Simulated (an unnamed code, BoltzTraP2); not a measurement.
# Band extrema and thermoelectric coefficients of Zn2SeS, part 2 of 4

Wanted: the gap, valleys, effective masses and constant-relaxation-time transport of Zn2SeS.

unnamed code; DFT PBEsol+D4, scalar-relativistic, plane waves, PAW.

So far, gap on the ground-state mesh (eV): step 2 (a first look on a coarse mesh) 1.37; step 3 (relaxation) 1.49; step 4 (tighter thresholds) 1.49. The relaxed cell has a = 3.860, c = 18.936 Å (conventional setting).

## (5) Band mesh and path

Transport needs the bands over the whole zone. They are solved at fixed density on 18×18×18 points, with empty bands.

Input file input.yaml:

```yaml
crystal:
  lattice:
    - [1.9299568194, 1.1142610892, 6.3119542848]
    - [-1.9299568194, 1.1142610892, 6.3119542848]
    - [0.0, -2.2285221785, 6.3119542848]
  atoms:
    - { symbol: Zn, position: [0.0040085384, 0.0040085384, 0.0040085384] }
    - { symbol: Zn, position: [0.4961714889, 0.4961714889, 0.4961714889] }
    - { symbol: Se, position: [0.6242521556, 0.6242521556, 0.6242521556] }
    - { symbol: S, position: [0.1255668172, 0.1255668172, 0.1255668172] }
kpoints:
  mp_grid: { grid: [9, 9, 9] }
  band_path:
    path:
      - [[0.0, 0.0, 0.0], [-0.5, -0.5, -0.5], [-0.5, -0.18744233, -0.81255767]]
      - [[-0.18744233, 0.18744233, -0.5], [0.0, 0.0, -0.5], [0.0, 0.0, 0.0], [0.0, 0.34372117, -0.34372117]]
      - [[-0.34372117, 0.0, -0.65627883], [-0.5, 0.0, -0.5], [0.0, 0.0, 0.0]]
    npoints: 8
hamiltonian:
  xc: pbesol
  dispersion: d4
scf:
  occupations: { method: gaussian, width: 0.01 }
  n_extra_bands: 10
output:
  eigenvalues: true
  boltztrap: { nscf_kmesh: [18, 18, 18] }
checkpoint:
  read: start.run
  write: ck
  compress: false
  write_wavefunctions: false
  write_every: 100000
```

On the command line:

```sh
dft run input.yaml --threads 2 --pin off --max-ram 5120MiB --backend cpu --events-out ev --progress --plain --runs-dir out
```

Numbers of over 12 decimals in the logs are rounded to 6 here.

The program printed:

```text
Warning: checkpoint.read: basis.xc_grid differs: saved 2, current 1 (points along each axis for each point of the dense box; where the key is left out runs that use forces, runs that use the stress, dielectric runs by a finite field, finite-displacement phonons, runs of phonons.displacement_patterns under a GGA or a meta-GGA, phonons by method: dfpt, dielectric runs by the response, runs on support functions, runs on [...]
[...]
Crystal: 4 atoms, lattice volume = 81.442 Å³
Basis set: ecut = 420 eV, 1617 PW (Γ), FFT grids on a1−a3, a2−a3, a3
Bands: 33, of which v1, the nominal top of the filled ones, is band 23 counted from 1 (22 counted from 0)
Symmetry: 6 space group operations
[...]
k-points: 85 of 729 (time reversal used)
[...]
SCF iter   3: F=-12874.586935 eV  HF=-12874.586935 eV  |F-HF|=2.06e-10  |Δ(HF+E_count)|=  3.82e-10  Δρ=5.09e-7  dr2=8.97e-11  ethr=1.00e-12  ⟨swp⟩=1.8  Hψ=8097  notcnv=0
SCF 1 converged in 3 iterations: F = -12874.586935 eV  dr2 = 8.97e-11
[...]
NSCF: frozen V_eff on 59 k-points
[...]
SCF converged after 3 iterations
Free energy (F): -12874.586935 eV
[...]
Internal energy: -12874.586935 eV  (E = F + TS)
E sigma→0 (E₀):  -12874.586935 eV
Fermi energy:    7.688780 eV
[...]
--- Band table (eV; the first three rows and the last of 85) ---
  k-point 0: bands = [... 19 lower, 5.6864, 6.7296, 6.9425, 6.9425, 8.4350, 9.7371, 12.7087, 12.7087, ... 6 higher]
  k-point 1: bands = [... 19 lower, 5.5493, 6.0017, 6.5742, 6.7210, 9.2258, 10.4240, 12.4013, 12.8505, ... 6 higher]
  k-point 2: bands = [... 19 lower, 4.6093, 5.2335, 6.1126, 6.2282, 10.2295, 11.0711, 11.9763, 12.8457, ... 6 higher]
  k-point 84: bands = [... 19 lower, 5.3082, 5.6498, 6.1144, 6.5679, 10.1566, 10.8263, 12.2508, 12.9983, ... 6 higher]
```

Elapsed: 38 s, on 2 threads of Intel Xeon Platinum 8488C (Sapphire Rapids), shared host; peak memory 0.95 GiB; 76 s of CPU time.

The electronic bands at the labelled points (eV, zero at the Fermi level of the run; v1 is the highest filled band, c1 the lowest empty one):

```
     point     v4     v3     v2     v1    c1    c2    c3    c4
         Γ  -2.00  -0.96  -0.75  -0.75  0.75  2.05  5.02  5.02
         T  -1.83  -1.83  -1.01  -1.01  1.91  2.48  5.47  5.51
        H2  -4.25  -3.85  -2.86  -2.55  3.21  3.27  4.87  5.64
jump to H0  -4.25  -3.85  -2.86  -2.55  3.21  3.27  4.87  5.64
         L  -3.66  -3.41  -2.98  -2.28  2.78  3.22  4.70  4.97
         Γ  -2.00  -0.96  -0.75  -0.75  0.75  2.05  5.02  5.02
        S0  -4.41  -3.79  -2.92  -2.56  2.99  4.03  4.54  5.43
jump to S2  -4.41  -3.79  -2.92  -2.56  2.99  4.03  4.54  5.43
         F  -3.37  -3.32  -1.84  -1.76  1.91  2.04  2.73  5.61
         Γ  -2.00  -0.96  -0.75  -0.75  0.75  2.05  5.02  5.02
```

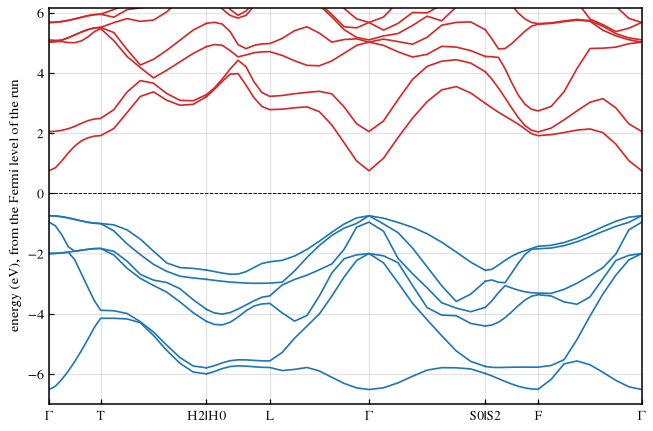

Electronic bands along the path; lines of filled and empty bands in two colours.

On this path the gap is direct, 1.49 eV, with the valence top at Γ and the conduction bottom at Γ.

## (6) Curvature at the band edges

Central differences along 13 directions give the curvature at each extremum. Two step lengths are used, which the caption names.

input.yaml, the sections that differ from step 5:

```yaml
kpoints:
  mp_grid: { grid: [9, 9, 9] }
output:
  eigenvalues: true
  eigenstates:
    kpoints:
      - [0.0, 0.0, 0.0]
      - [0.002457297, -0.002457297, 0.0]
      - [0.001418721, 0.001418721, -0.002837443]
      - [0.00803663, 0.00803663, 0.00803663]
      - [0.002740759, -0.000734384, -0.002006375]
      - [0.000734384, -0.002740759, 0.002006375]
      - [0.007420327, 0.003945184, 0.005682755]
      - [-0.003945184, -0.007420327, -0.005682755]
      [... 98 more points cut here ...]
# crystal, hamiltonian, scf, checkpoint: as in step 5
```

The program printed:

```text
[...]
Crystal: 4 atoms, lattice volume = 81.442 Å³
Basis set: ecut = 420 eV, 1617 PW (Γ), FFT grids on a1−a3, a2−a3, a3
Bands: 33, of which v1, the nominal top of the filled ones, is band 23 counted from 1 (22 counted from 0)
Symmetry: 6 space group operations
[...]
k-points: 85 of 729 (time reversal used)
[...]
SCF iter   3: F=-12874.586935 eV  HF=-12874.586935 eV  |F-HF|=2.06e-10  |Δ(HF+E_count)|=  3.82e-10  Δρ=5.09e-7  dr2=8.97e-11  ethr=1.00e-12  ⟨swp⟩=1.8  Hψ=8097  notcnv=0
SCF 1 converged in 3 iterations: F = -12874.586935 eV  dr2 = 8.97e-11
[...]
SCF converged after 3 iterations
Free energy (F): -12874.586935 eV
[...]
Internal energy: -12874.586935 eV  (E = F + TS)
E sigma→0 (E₀):  -12874.586935 eV
Fermi energy:    7.688780 eV
[...]
--- Band table (eV; the first three rows and the last of 85) ---
  k-point 0: bands = [... 19 lower, 5.6864, 6.7296, 6.9425, 6.9425, 8.4350, 9.7371, 12.7087, 12.7087, ... 6 higher]
  k-point 1: bands = [... 19 lower, 5.5493, 6.0017, 6.5742, 6.7210, 9.2258, 10.4240, 12.4013, 12.8505, ... 6 higher]
  k-point 2: bands = [... 19 lower, 4.6093, 5.2335, 6.1126, 6.2282, 10.2295, 11.0711, 11.9763, 12.8457, ... 6 higher]
  k-point 84: bands = [... 19 lower, 5.3082, 5.6498, 6.1144, 6.5679, 10.1566, 10.8263, 12.2508, 12.9983, ... 6 higher]
```

Wall time 12 s (2 threads); peak memory 0.51 GiB; 23 s of CPU time.

Numbers from this step:

```yaml
gap: 1.492 eV
least_direct_gap_at_the_extrema: 1.492 eV
```

Principal masses from central differences at 0.008 and 0.03 1/Å; none where several bands meet, where no mass tensor could be fitted or where the gap at the point is too small for a parabola. Band extrema:

```
      band  point  k1  k2  k3  valleys in the zone  degeneracy  E - E_VBM (eV)  direct gap there (eV)  m1 (m_e)  m2 (m_e)  m3 (m_e)  DOS mass of one valley (m_e)  conductivity mass (m_e)  non-parabolicity (1/eV)
conduction      Γ   0   0   0                    1           1           1.492                  1.492     0.133     0.133     0.137                         0.134                    0.134                        -
   valence      Γ   0   0   0                    1           2               0                  1.492         -         -         -                             -                        -                        -
```

Cartesian directions of the cell. Directional masses, by row:

```
      band  point  branch from the edge  offset from the edge (eV)  m along 100 (m_e)  m along 010 (m_e)  m along 001 (m_e)  m along 110 (m_e)  m along 101 (m_e)  m along 011 (m_e)  m along 111 (m_e)
conduction      Γ                     1                          0              0.133              0.133              0.137              0.133              0.135              0.135              0.134
   valence      Γ                     1                          0              0.807              0.805               1.65              0.806               1.16               2.34               0.75
   valence      Γ                     2                          0              0.112              0.112               1.65              0.112              0.208               0.19              0.172
```

Band alignment, in eV, zero at the valence-band maximum:

```
              energy (eV)
conduction Γ         1.49
   valence Γ         0.00
   valence Γ         0.00
```

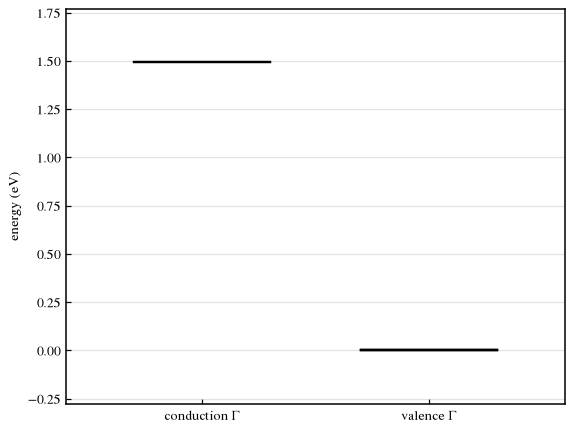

Band alignment.

The refined gap is 1.492 eV, within a few meV of the value on the ground-state mesh.

(Part 2 of 4 ends here.)

[Launcher and loader lines and one remark on files are left out of these logs.]

[Logs are printed without paths, hosts, clocks, repeated set-up lines and the standing remarks that a program may print on its own settings, such as how far it seeks lower states.]

[Hosts, paths, dates, database ids (printed as entryN), source tags and the programs' standing remarks are cut or masked in the printed files.]
